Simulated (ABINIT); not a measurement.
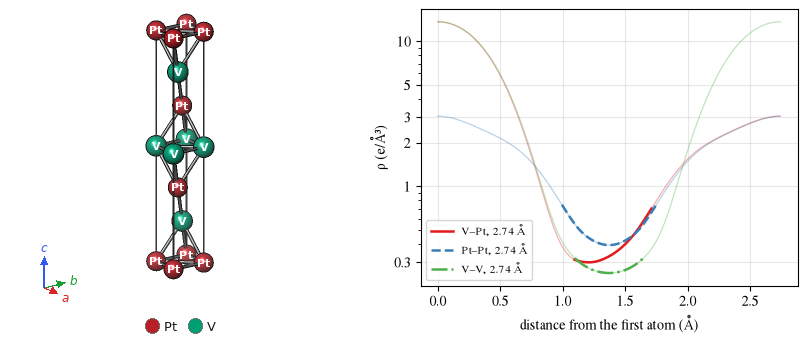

VPt. Valence charge density (pseudo) along straight lines between neighbouring atoms. Thin, pale parts lie inside the atomic spheres. The structure is drawn too.

Space group R-3m; a structure from a database of computed crystals, not necessarily the ambient phase; spin-polarised.

These are results of Kohn-Sham DFT of a periodic cell, PBE, JTH PAW PBE v2.0 (ABINIT 10.8.3), not measurements.

In a PAW calculation such maps are meaningful between the atoms, not at the nuclei.

> What can be read from the curves?

V–Pt (2.74 Å): the density is about 0.33 e/Å³ at the midpoint.
Pt–Pt (2.74 Å): ρ at the midpoint is about 0.39 e/Å³.
V–V (2.74 Å): ρ is about 0.25 e/Å³ halfway.

Run time: the PBE single point behind this (2 atoms in its input) needed 6.7 min on one thread of Arm Neoverse V2. Launch command: `abinit run.abi > log 2>&1`. The host was shared with other jobs.
